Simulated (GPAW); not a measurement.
# The N K absorption edge of Li₂NH beside the emission into the same level

Li₂NH, trigonal, space group R3m (No. 160), a = 3.603 Å and c = 9.097 Å. The nearest neighbour of the absorbing N atom is H at 1.03 Å. GPAW gave the spectrum, with LDA and dipole transitions into the empty bands. The core level stays filled, so the final states are those of the ground state. Each line is drawn as a Gaussian of 0.9 eV full width that widens to 3.5 eV at 25 eV.

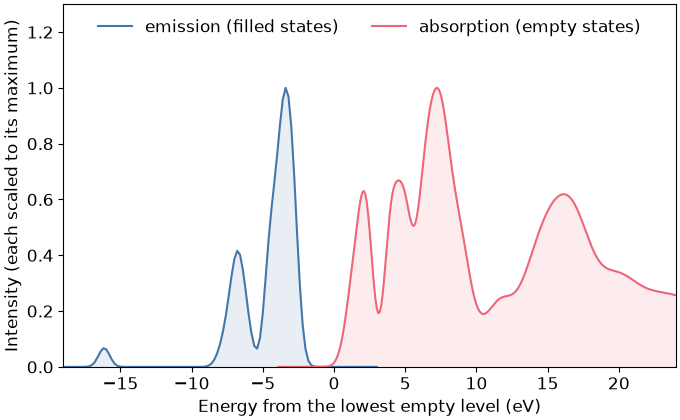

The emission is strongest 3.4 eV below the lowest empty level, the absorption 7.2 eV above it. Between them lies the band gap, 2.4 eV on the mesh used (too small, as usual with LDA). Both parts show the p character at the N atom: emission that of the filled bands, absorption that of the empty ones. Such bands belong to the neighbours as well. Part of the fall towards the end of the range may be lost weight, since the method's partial waves grow incomplete there. The missing core hole would change the absorption, in the first few eV most of all. Whether Li₂NH takes this structure at room conditions isn't tested here.

Values given without a source come from calculations.

What the underlying runs cost (GPAW, LDA, Li2HN, 4 atoms, k-mesh 8×8×8, cutoff 500 eV), all on 4 MPI ranks of Intel Xeon Platinum 8488C (Sapphire Rapids), shared host:

| run | spectrum's k-mesh | empty bands | wall time |
| --- | --- | --- | --- |
| SCF | – | – | 8.9 s |
| core-level spectrum | 8×8×8 | 24 | 45 s |
